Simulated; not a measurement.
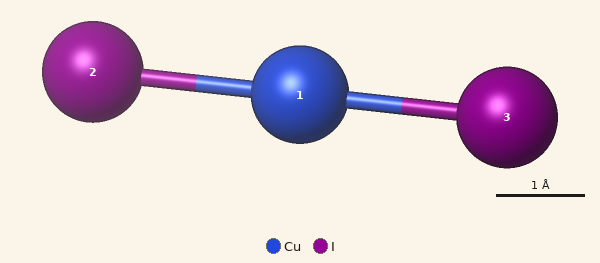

Fig. 1: The input geometry (ball-and-stick view, seen at an oblique angle; atoms are numbered from 1 in the order of the input). Sticks mark near contacts.

## Run report: CuI₂, single-point calculation

System: CuI₂, multiplicity 2.
Method: UKS r2SCAN-D4/def2-TZVPD.

The geometry comes from this level: PBE-D4/def2-TZVP.

### Input
```yaml
crystal:
  periodic: [false, false, false]
  atoms:
    - {symbol: Cu, position_ang: [0.000479, 0.000071, 0.000143]}
    - {symbol: I, position_ang: [-0.641682, -0.607631, 2.235055]}
    - {symbol: I, position_ang: [0.641203, 0.607569, -2.235198]}
basis:
  gaussian: {orbitals: def2-TZVPD, initial_orbitals: start.molden}
magnetization: {spin_polarized: true, initial_magnetization: 1}
hamiltonian: {xc: r2scan, dispersion: d4}
scf: {omitted_lower_state_checks: [starts]}
output: {orbitals: {seedname: orbitals}}
```

Launch command:
```bash
dft run in.yaml --threads 4 --pin off --events-out ev --progress --plain --max-ram 3916MiB
```

### Log
```
Functional definition: r2SCAN
  name "r2SCAN"
  cite "Furness, Kaplan, Ning, Perdew & Sun, J. Phys. Chem. Lett. 11, 8208 (2020) doi:10.1021/acs.jpclett.0c02405"
  cite "Furness, Kaplan, Ning, Perdew & Sun, J. Phys. Chem. Lett. 11, 9248 (2020) doi:10.1021/acs.jpclett.0c03077"
  parent r2scan
  parameter k0 = 0.174
  parameter k1 = 0.065
  parameter a1 = 4.9479
  exchange = r2scan_x(k0 = k0, k1 = k1, a1 = a1)
  correlation = r2scan_c
these checks for a lower state are left out or cut short: starts
1297 factors; their error is unknown
mean field evaluation 1: about -60851.5040 eV, gradient 6.3e0 eV
mean field evaluation 2: about -60851.5822 eV, gradient 1.4e-1 eV
mean field evaluation 4: about -60851.5550 eV, gradient 4.6e-4 eV
mean field evaluation 8: about -60851.5550 eV, gradient 1.0e-5 eV
mean field -60851.55496673 eV, -2236.2533983620 hartree, gradient 6.5e-6 eV, S^2 0.753905; 0 other end points of the search recorded, 0 dependent functions left out
reference -60851.55498684 eV, -2236.2533991011 hartree; 40, 39 occupied and 126, 127 virtual orbitals, 1297 factors
Total energy: -60851.57661527 eV, -2236.2541939309 hartree
Checks for a lower state left out: starts
```

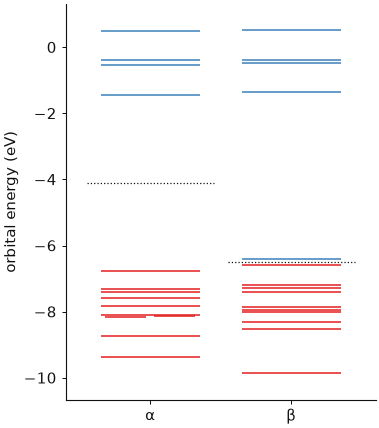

Fig. 2: Orbital energies near the frontier for α and β spins; the dotted line parts filled from empty levels, and levels within 0.02 eV of each other stand side by side. α: highest filled −6.77 eV, lowest empty −1.44 eV, 5.33 eV apart; β: highest filled −6.59 eV, lowest empty −6.40 eV, 0.19 eV apart.

### Summary

| quantity | value |
| --- | --- |
| outcome | converged |
| total energy | −60851.5766 eV |
| mean-field energy | −60851.5550 eV |
| dispersion energy | −0.0216 eV |
| ⟨S²⟩ | 0.754 |
| SCF solution under orbital rotations | stable |
| HOMO (either spin) | −6.59 eV |
| LUMO (either spin) | −6.40 eV |
| hardware | 4 threads of Arm Neoverse N1, 77 GiB of memory available, shared host |
| wall time | 53 s (CPU time 3.4 min) |
| peak memory | 0.51 GiB |
